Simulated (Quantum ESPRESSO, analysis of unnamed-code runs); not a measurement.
# LiBr (Fm-3m):H_i (+1), modes by finite differences (Quantum ESPRESSO)

Aim: the highest vibrational modes at H_i in LiBr (Fm-3m), charge +1, from forces under small displacements. Model: a cell of 54 host atoms with 1 H put in.

Main program and level: Quantum ESPRESSO 7.5; Quantum ESPRESSO plane-wave DFT, PBE, PseudoDojo 0.4.1 SR PBE standard potentials; relaxation and finite-displacement force constants of a defect supercell.

## (1) The structure

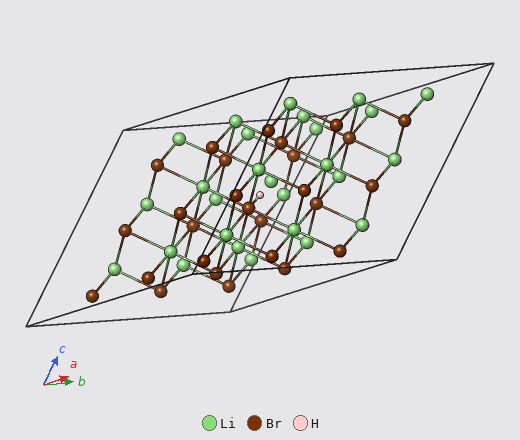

Start, viewed from a free direction; lithium green, bromine brown, hydrogen pink.

The cell holds 55 atoms: 27 Li, 27 Br and 1 H. Its edges and angles: a = 11.686 Å, b = 11.686 Å, c = 11.686 Å, α = 60.0°, β = 60.0°, γ = 60.0°. It derives from LiBr. Nearest the centre at fractional (0.417, 0.583, 0.583): H55 at 0.03 Å, Li35 at 1.38 Å, Br28 at 1.38 Å, Br34 at 3.05 Å, Br16 at 3.06 Å, Li47 at 3.07 Å, Li51 at 3.08 Å, Li29 at 3.08 Å. The cell carries charge +1.

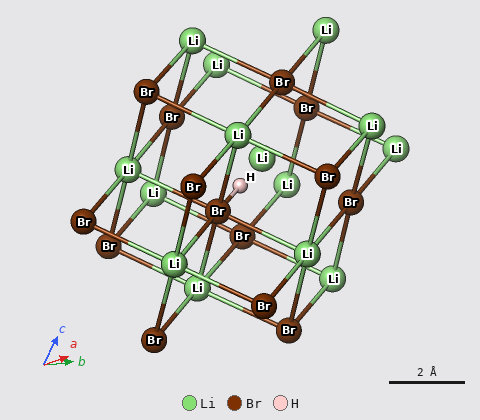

The atoms within 5 Å of the centre.

The host's cell was relaxed beforehand at this level; the supercell's shortest repeat is 11.7 Å, and it is sampled at the zone centre.

## (2) Relaxation

Harmonic modes want a structure without forces; the start is slightly displaced and has no symmetry.

pw.in

```
&CONTROL
  calculation = 'relax'
  prefix = 'pwscf'
  outdir = './tmp'
  pseudo_dir = './pseudo'
  tprnfor = .true.
  disk_io = 'low'
  nstep = 90
  forc_conv_thr = 0.00047
  etot_conv_thr = 0.0001
/
&SYSTEM
  ibrav = 0
  nat = 55
  ntyp = 3
  ecutwfc = 74
  nbnd = 143
  occupations = 'smearing'
  smearing = 'fd'
  degauss = 0.00073499
  tot_charge = 1
  nosym = .true.
/
&ELECTRONS
  conv_thr = 6d-08
  electron_maxstep = 100
  mixing_beta = 0.5
/
&IONS
  ion_dynamics = 'bfgs'
/
ATOMIC_SPECIES
Li     6.9400 Li.upf
Br    79.9040 Br.upf
H      1.0080 H.upf
CELL_PARAMETERS angstrom
   0.0000000000    8.2635144903    8.2635144903
   8.2635144903    0.0000000000    8.2635144903
   8.2635144903    8.2635144903    0.0000000000
ATOMIC_POSITIONS angstrom
Li     0.0000184523    0.0044811831   -0.0041120678
Br     2.7411459525    2.7476847683    2.7396301318
Li     2.7554069841    2.7746080588   -0.0073830978
Br     5.4997025367    5.5163572909    2.7598581352
Li     5.5105908739    5.4950526395   -0.0004387773
Br     8.2739440382    8.2433512721    2.7476405937
Li     2.7259864890   -0.0193430661    2.7268788045
Br     5.5054832932    2.7354931329    5.5130786256
Li     5.5113609265    2.7517008659    2.7167534344
Br     8.2554340968    5.5082821460    5.5107092950
Li     8.2405624538    5.5018433610    2.7398270439
Br    11.0058867618    8.2794279696    5.4968966401
Li     5.5085218346    0.0132658480    5.5002556537
Br     8.2618389610    2.7561617922    8.2644712169
Li     8.2451386529    2.7556469335    5.5293920115
Br    10.9948121502    5.5219004005    8.2653048007
Li    11.0083972645    5.5390159084    5.5204435559
Br    13.7545348169    8.2646322337    8.2721648340
Li    -0.0028317319    2.7647484841    2.7535070703
Br     2.7645135435    5.5305874991    5.4988747264
Li     2.7575519092    5.5020600465    2.7564138563
Br     5.4912017423    8.2548249663    5.5060667206
Li     5.5224911183    8.2806928204    2.7346519132
Br     8.2515948548   11.0277228717    5.4791233634
Li     2.7475572821    2.7530455262    5.5278648848
Br     5.5193507187    5.5041014589    8.2579858519
Li     5.5052567292    5.5318626012    5.5025892860
Br     8.2589592845    8.2688033263    8.2617029336
Li     8.2605552269    8.2468034831    5.5088368382
Br    11.0113656020   11.0355112370    8.2733108178
Li     5.5086475060    2.7645305454    8.2584164470
Br     8.2792963857    5.5089286668   11.0267700557
Li     8.2441510916    5.5142098609    8.2381914285
Br    10.9874893862    8.2589473371   11.0045204063
Li    11.0204801123    8.2971858397    8.2510386426
Br    13.7631649967   11.0211003796   11.0254145197
Li    -0.0026460910    5.5059207052    5.5195466045
Br     2.7623034446    8.2480093528    8.2623267705
Li     2.7550341328    8.2476972209    5.5129072467
Br     5.4961403130   11.0326003210    8.2664056790
Li     5.5103492575   11.0091538951    5.5072305128
Br     8.2335482959   13.7555530384    8.2689570873
Li     2.7225763245    5.5217087880    8.2373230431
Br     5.5203607377    8.2508320348   11.0297041866
Li     5.5109739283    8.2404619662    8.2822517215
Br     8.2851400976   11.0170322468   11.0139105763
Li     8.2611164858   11.0033920355    8.2799932917
Br    11.0098759414   13.7717562943   11.0061198743
Li     5.4996185637    5.4898437829   11.0368753601
Br     8.2612031767    8.2780033146   13.7727240194
Li     8.2530984374    8.2586142114   11.0096158546
Br    11.0181387069   11.0123903178   13.7680253247
Li    10.9973407001   11.0059166315   11.0428301836
Br    13.7624556522   13.7567127436   13.7775840455
H      9.6618704793    8.2417041257    8.2603866626
K_POINTS gamma
```

Command:

```
OMP_NUM_THREADS=1 mpirun -n 4 pw.x -in pw.in > pw.out
```

The program printed:

```text
[shortened: banners, details of potentials and solvers, and blank lines are left out]
     gamma-point specific algorithms are used
     bravais-lattice index     =            0
     lattice parameter (alat)  =      22.0840  a.u.
     unit-cell volume          =    7615.8955 (a.u.)^3
     number of atoms/cell      =           55
     number of atomic types    =            3
     number of electrons       =       270.00
     number of Kohn-Sham states=          143
     kinetic-energy cutoff     =      74.0000  Ry
     charge density cutoff     =     296.0000  Ry
     scf convergence threshold =      6.0E-08
     mixing beta               =       0.5000
     number of iterations used =            8  plain     mixing
     energy convergence thresh.=      1.0E-04
     force convergence thresh. =      4.7E-04
     Exchange-correlation= PBE
                           (   1   4   3   4   0   0   0)
     nstep                     =           90
     crystal axes: (cart. coord. in units of alat)
               a(1) = (   0.000000   0.707107   0.707107 )
               a(2) = (   0.707107   0.000000   0.707107 )
               a(3) = (   0.707107   0.707107   0.000000 )
     PseudoPot. # 1 for Li read from file:
     Li.upf
     Pseudo is Norm-conserving, Zval =  3.0
     PseudoPot. # 2 for Br read from file:
     Br.upf
     Pseudo is Norm-conserving + core correction, Zval =  7.0
     PseudoPot. # 3 for H  read from file:
     H.upf
     Pseudo is Norm-conserving, Zval =  1.0
     atomic species   valence    mass     pseudopotential
     Li                3.00     6.94000     Li( 1.00)
     Br                7.00    79.90400     Br( 1.00)
     H                 1.00     1.00800     H ( 1.00)
     No symmetry found
     site n.     atom                  positions (alat units)
         1        Li     tau(   1) = (   0.0000016   0.0003835  -0.0003519  )
         2        Br     tau(   2) = (   0.2345591   0.2351187   0.2344294  )
         3        Li     tau(   3) = (   0.2357795   0.2374225  -0.0006318  )
         4        Br     tau(   4) = (   0.4706081   0.4720333   0.2361603  )
[...]
number of k points=     1  Fermi-Dirac smearing, width (Ry)=  0.0007
                       cart. coord. in units 2pi/alat
        k(    1) = (   0.0000000   0.0000000   0.0000000), wk =   2.0000000
     Dense  grid:   327515 G-vectors     FFT dimensions: ( 125, 125, 125)
     starting charge     270.8763, renormalised to     270.0000
     Self-consistent Calculation
     iteration #  1     ecut=    74.00 Ry     beta= 0.50
     total energy              =   -1245.67921572 Ry
     estimated scf accuracy    <       0.66100696 Ry
     iteration #  2     ecut=    74.00 Ry     beta= 0.50
     total energy              =   -1245.80816312 Ry
     estimated scf accuracy    <       0.06210446 Ry
     iteration #  3     ecut=    74.00 Ry     beta= 0.50
     total energy              =   -1245.82172411 Ry
     estimated scf accuracy    <       0.01326591 Ry
[...]
estimated scf accuracy    <       0.00000745 Ry
     iteration #  7     ecut=    74.00 Ry     beta= 0.50
     total energy              =   -1245.82513394 Ry
     estimated scf accuracy    <       0.00000158 Ry
     iteration #  8     ecut=    74.00 Ry     beta= 0.50
     total energy              =   -1245.82513433 Ry
     estimated scf accuracy    <       0.00000009 Ry
     iteration #  9     ecut=    74.00 Ry     beta= 0.50
     End of self-consistent calculation
          k = 0.0000 0.0000 0.0000 ( 40966 PWs)   bands (ev):
   -43.5584 -43.0224 -42.7717 -42.7664 -42.7136 -42.6961 -42.2813 -42.2728
   -42.2656 -42.2392 -42.2363 -42.2349 -42.2309 -42.2293 -42.2290 -42.2256
   -42.2256 -42.2180 -42.2164 -42.2106 -42.2100 -42.2038 -42.1942 -42.1803
   -42.1779 -42.1634 -42.1375 -15.1311 -11.3024 -11.0982 -11.0929 -11.0694
[...]
the Fermi energy is     3.2557 ev
!    total energy              =   -1245.82513438 Ry
     estimated scf accuracy    <       0.00000001 Ry
     smearing contrib. (-TS)   =       0.00000000 Ry
     internal energy E=F+TS    =   -1245.82513438 Ry
     The total energy is F=E-TS. E is the sum of the following terms:
     one-electron contribution =    -242.13613921 Ry
     hartree contribution      =     177.84228276 Ry
     xc contribution           =    -372.84631739 Ry
     ewald contribution        =    -808.68496053 Ry
     convergence has been achieved in   9 iterations
     Forces acting on atoms (cartesian axes, Ry/au):
     atom    1 type  1   force =     0.00020343    0.00011503   -0.00024115
     atom    2 type  2   force =     0.00187641    0.00013468    0.00052258
     atom    3 type  1   force =    -0.00381358   -0.00440233    0.00005466
     atom    4 type  2   force =    -0.00019772   -0.00089721   -0.00044147
[...]
Total force =     0.187700     Total SCF correction =     0.000297
     BFGS Geometry Optimization
     Energy error            =      3.5E-02 Ry
     Gradient error          =      1.5E-01 Ry/Bohr
     number of scf cycles    =   1
     number of bfgs steps    =   0
     energy             new  =   -1245.8251343777 Ry
     new trust radius        =       0.1459033986 bohr
     new conv_thr            =       0.0000000600 Ry
ATOMIC_POSITIONS (angstrom)
Li               0.0001261016        0.0045420521       -0.0042396795
Br               2.7421389037        2.7477560359        2.7399066666
Li               2.7533889227        2.7722784486       -0.0073541754
Br               5.4995979069        5.5158825088        2.7596245174
[...]
Self-consistent Calculation
[...]
k = 0.0000 0.0000 0.0000 ( 40966 PWs)   bands (ev):
[...]
the Fermi energy is     4.8848 ev
!    total energy              =   -1245.98196799 Ry
[...]
convergence has been achieved in   6 iterations
     Forces acting on atoms (cartesian axes, Ry/au):
[...]
Total force =     0.001972     Total SCF correction =     0.000008
[...]
number of scf cycles    =  66
     number of bfgs steps    =  65
     energy             old  =   -1245.9819617821 Ry
     energy             new  =   -1245.9819679925 Ry
     CASE: energy            _new < energy            _old
     new trust radius        =       0.0108268924 bohr
[...]
ATOMIC_POSITIONS (angstrom)
[...]
Self-consistent Calculation
     iteration #  1     ecut=    74.00 Ry     beta= 0.50
     total energy              =   -1245.98197596 Ry
     estimated scf accuracy    <       0.00000461 Ry
     iteration #  2     ecut=    74.00 Ry     beta= 0.50
     total energy              =   -1245.98197667 Ry
     estimated scf accuracy    <       0.00000074 Ry
     iteration #  3     ecut=    74.00 Ry     beta= 0.50
     total energy              =   -1245.98197678 Ry
     estimated scf accuracy    <       0.00000014 Ry
     iteration #  4     ecut=    74.00 Ry     beta= 0.50
     total energy              =   -1245.98197679 Ry
     estimated scf accuracy    <       0.00000001 Ry
     iteration #  5     ecut=    74.00 Ry     beta= 0.50
     total energy              =   -1245.98197679 Ry
     estimated scf accuracy    <          1.2E-09 Ry
     iteration #  6     ecut=    74.00 Ry     beta= 0.50
     End of self-consistent calculation
          k = 0.0000 0.0000 0.0000 ( 40966 PWs)   bands (ev):
   -42.4482 -42.4369 -42.4169 -42.4104 -42.3946 -42.3943 -42.3657 -42.3436
   -42.3390 -42.3372 -42.3357 -42.3322 -42.3315 -42.3300 -42.3294 -42.3250
   -42.3230 -42.3006 -42.3004 -42.2996 -42.2991 -42.2987 -42.2985 -42.2985
   -42.2980 -42.2536 -42.2523 -12.2372 -11.5571 -11.3294 -11.0901 -11.0671
[...]
the Fermi energy is     4.8839 ev
!    total energy              =   -1245.98197679 Ry
     estimated scf accuracy    <          1.4E-10 Ry
     smearing contrib. (-TS)   =       0.00000000 Ry
     internal energy E=F+TS    =   -1245.98197679 Ry
     The total energy is F=E-TS. E is the sum of the following terms:
     one-electron contribution =    -243.73451596 Ry
     hartree contribution      =     178.83625606 Ry
     xc contribution           =    -372.89384372 Ry
     ewald contribution        =    -808.18987317 Ry
     convergence has been achieved in   6 iterations
     Forces acting on atoms (cartesian axes, Ry/au):
     atom    1 type  1   force =    -0.00014486    0.00004537   -0.00006846
     atom    2 type  2   force =     0.00002128   -0.00017428    0.00026358
     atom    3 type  1   force =     0.00006555    0.00008088   -0.00007804
     atom    4 type  2   force =     0.00029132    0.00007557    0.00017044
[...]
Total force =     0.001882     Total SCF correction =     0.000021
     Energy error            =      8.8E-06 Ry
     Gradient error          =      4.3E-04 Ry/Bohr
     bfgs converged in  67 scf cycles and  66 bfgs steps
     (criteria: energy <  1.0E-04 Ry, force <  4.7E-04 Ry/Bohr)
     End of BFGS Geometry Optimization
     Final energy             =   -1245.9819767934 Ry
Begin final coordinates
ATOMIC_POSITIONS (angstrom)
Li               0.0019837149        0.0179362003       -0.0028253754
Br               2.7420666184        2.8068398013        2.6790720093
Li               2.7430883772        2.5400095912       -0.0003618419
Br               5.4727666094        5.5386112325        2.6788543958
[...]
End final coordinates
   JOB DONE.
```

Wall time 46 min (4 MPI ranks of Arm Neoverse V1, shared host); peak memory 1.4 GiB.

The steps of the relaxation (22 of 67):

```csv
step,energy less that of the first step (eV)
0,0.0000
3,-1.1397
6,-1.5548
9,-1.6709
13,-1.7162
16,-1.7342
19,-1.7708
22,-1.8187
25,-1.8904
28,-1.9614
31,-2.0244
35,-2.0910
38,-2.1079
41,-2.1178
44,-2.1257
47,-2.1279
50,-2.1299
53,-2.1307
57,-2.1321
60,-2.1326
63,-2.1335
66,-2.1339
```

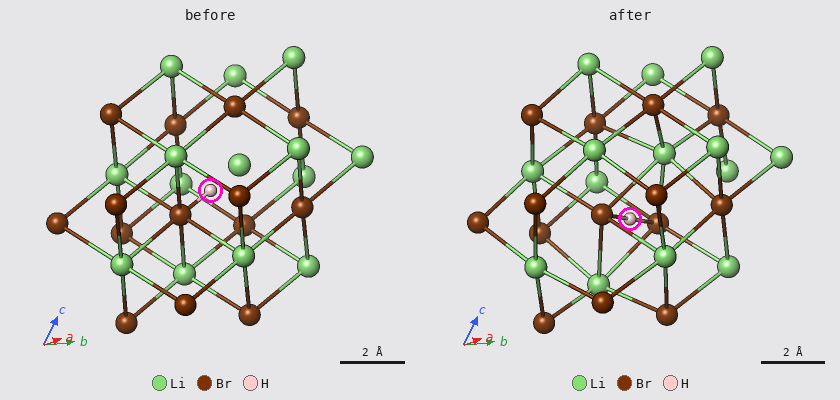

Before and after: the atoms that start within 5 Å of the centre. H55, which moves most, is ringed if it is among them.

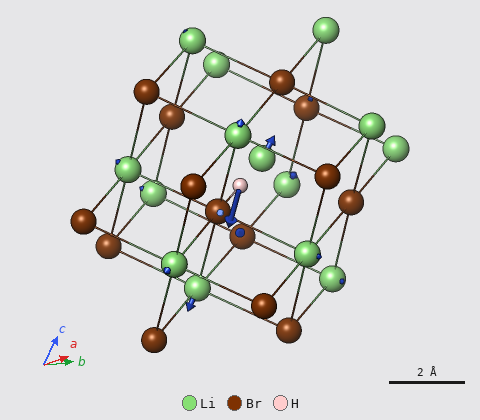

Displacements in the relaxation near the centre, scaled; the longest in the cell stands for 1.29 Å.

The atoms that moved most (Å):

```csv
atom,dx,dy,dz,length
H55,-0.073,-1.285,-0.001,1.287
Li35,0.309,0.276,0.011,0.415
Li33,-0.267,-0.293,0.024,0.397
Br16,-0.197,0.228,-0.006,0.301
Li5,0.235,0.045,-0.001,0.240
Li3,-0.012,-0.235,0.007,0.235
Li47,0.031,0.230,-0.018,0.233
Li45,-0.208,0.003,-0.020,0.209
```

From the first step to the last the energy fell by 2.134 eV, and the largest move was 1.29 Å (H55).

## (3) Displaced atoms

Forces at +u and −u give one row of force constants by a central difference; the threshold is tighter, since small differences of forces are read.

5 atoms, the light atom and those nearest to it (Br16, Br28, Li33, Li35 and H55) are moved by ±0.015 Å along x, y and z, one at a time: 30 runs. The first:

pw.in

```
&CONTROL
  calculation = 'scf'
  prefix = 'pwscf'
  outdir = './tmp'
  pseudo_dir = './pseudo'
  tprnfor = .true.
  disk_io = 'low'
/
&SYSTEM
  ibrav = 0
  nat = 55
  ntyp = 3
  ecutwfc = 74
  nbnd = 143
  occupations = 'smearing'
  smearing = 'fd'
  degauss = 0.00073499
  tot_charge = 1
  nosym = .true.
/
&ELECTRONS
  conv_thr = 1d-09
  electron_maxstep = 100
  mixing_beta = 0.5
  startingpot = 'file'
  startingwfc = 'file'
/
ATOMIC_SPECIES
Li     6.9400 Li.upf
Br    79.9040 Br.upf
H      1.0080 H.upf
CELL_PARAMETERS angstrom
   0.0000000000    8.2635144903    8.2635144903
   8.2635144903    0.0000000000    8.2635144903
   8.2635144903    8.2635144903    0.0000000000
ATOMIC_POSITIONS angstrom
Li     0.0019837149    0.0179362003   -0.0028253754
Br     2.7420666183    2.8068398013    2.6790720093
[... 9 atom lines left out ...]
Br    11.0316097544    8.3216551962    5.5048590773
[... 3 atom lines left out ...]
Br    10.8129794879    5.7494823807    8.2592089113
[... 11 atom lines left out ...]
Br     8.3860387955    8.1572493740    8.2583286796
[... 5 atom lines left out ...]
Br    11.0304584117    8.3206584158   11.0173676975
Li    11.3297890915    8.5730936962    8.2619058066
[... 19 atom lines left out ...]
H      9.5890285515    6.9564701020    8.2597534103
K_POINTS gamma
```

The program printed:

```text
[shortened: banners, details of potentials and solvers, and blank lines are left out]
[banner, memory and clock lines left out]
     gamma-point specific algorithms are used
     bravais-lattice index     =            0
     lattice parameter (alat)  =      22.0840  a.u.
     unit-cell volume          =    7615.8955 (a.u.)^3
     number of atoms/cell      =           55
     number of atomic types    =            3
     number of electrons       =       270.00
     number of Kohn-Sham states=          143
     kinetic-energy cutoff     =      74.0000  Ry
     charge density cutoff     =     296.0000  Ry
     scf convergence threshold =      1.0E-09
     mixing beta               =       0.5000
     number of iterations used =            8  plain     mixing
     Exchange-correlation= PBE
                           (   1   4   3   4   0   0   0)
     crystal axes: (cart. coord. in units of alat)
               a(1) = (   0.000000   0.707107   0.707107 )
[...]
The initial density is read from file :
     ./tmp/pwscf.save/charge-density
     Self-consistent Calculation
     iteration #  1     ecut=    74.00 Ry     beta= 0.50
     total energy              =   -1245.97871927 Ry
     estimated scf accuracy    <       0.01155444 Ry
     iteration #  2     ecut=    74.00 Ry     beta= 0.50
[...]
total energy              =   -1245.98194103 Ry
     estimated scf accuracy    <          1.3E-09 Ry
     iteration #  9     ecut=    74.00 Ry     beta= 0.50
[...]
k = 0.0000 0.0000 0.0000 ( 40966 PWs)   bands (ev):
   -42.4540 -42.4342 -42.4195 -42.4131 -42.3918 -42.3903 -42.3655 -42.3460
[...]
the Fermi energy is     4.8828 ev
!    total energy              =   -1245.98194103 Ry
     estimated scf accuracy    <          6.5E-11 Ry
[...]
convergence has been achieved in   9 iterations
     Forces acting on atoms (cartesian axes, Ry/au):
     atom    1 type  1   force =    -0.00017716    0.00004064   -0.00006840
[...]
Total force =     0.004327     Total SCF correction =     0.000017
```

Run time: 49 s. Hardware: 4 MPI ranks; peak memory 1.4 GiB.

Force on H55 when it is itself moved (eV/Å):

```csv
move,Fx,Fy,Fz
−x,0.0430,-0.0059,-0.0014
+x,-0.0426,0.0142,-0.0014
−y,-0.0099,0.0469,-0.0014
+y,0.0103,-0.0385,-0.0014
−z,0.0001,0.0042,0.0217
+z,0.0001,0.0042,-0.0245
```

The 30 runs took 22 min together.

## (4) The modes

The force constants among the moved atoms are symmetrised, corrected on the diagonal by the sum over all atoms, weighted by the masses and diagonalised.

Frequencies (cm⁻¹): 41, 64, 66, 70, 73, 144, 146, 205, 250, 260, 267, 286, 647, 772, 986.

The highest, neighbours within 1.3 cm⁻¹ together:

```csv
mode (cm⁻¹),modes,mostly on,share
986,1,H55,0.98
772,1,H55,0.98
647,1,H55,0.99
286,1,2 Li atoms,1.00
267,1,2 Li atoms,1.00
260,1,2 Li atoms,0.98
250,1,2 Li atoms,0.98
205,1,2 Br atoms,1.00
```

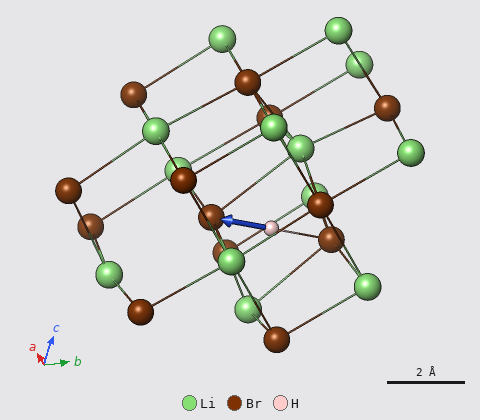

Displacements in the mode at 986 cm⁻¹; arrows are exaggerated.

With one mass changed (modes that lie mostly on that atom and can be followed):

```csv
atom,new mass (u),mode (cm⁻¹),with the new mass (cm⁻¹),old over new
H55,2.014,986,706,1.396
H55,2.014,772,551,1.401
H55,2.014,647,460,1.408
```

## (5) Outcome

- atoms displaced: 5
- highest modes: 986, 772, 647, 286 cm⁻¹
- highest mode lies on: H55, share 0.98

In words: The highest mode lies at 986 cm⁻¹, with a share of 0.98 on H55. In the relaxed cell the nearest neighbours of H55 are Br28 at 1.70 Å, Br16 at 1.71 Å and Li33 at 2.37 Å. A mass of 2.01 u on H55 moves the 986 cm⁻¹ mode to 706 cm⁻¹, a ratio of 1.396 against 1.414 for the atom alone on a fixed wall. The host's spectrum isn't part of this session; modes inside it are discrete here only because the other atoms are held. The runs told in this session's steps took 69 min of wall time together, on 4 MPI ranks. Limits: harmonic modes at zero temperature, one cell at the zone centre, and PBE's own bond lengths, which move frequencies by a few per cent; hydrogen in a bridge or a short hydrogen bond is strongly anharmonic, and modes on the outer displaced atoms depend on the cut.

[Logs are printed without paths, hosts, clocks, repeated set-up lines and the standing remarks that a program may print on its own settings, such as how far it seeks lower states.]

[Hosts, paths, dates, database ids (printed as entryN), source tags and the programs' standing remarks are cut or masked in the printed files.]
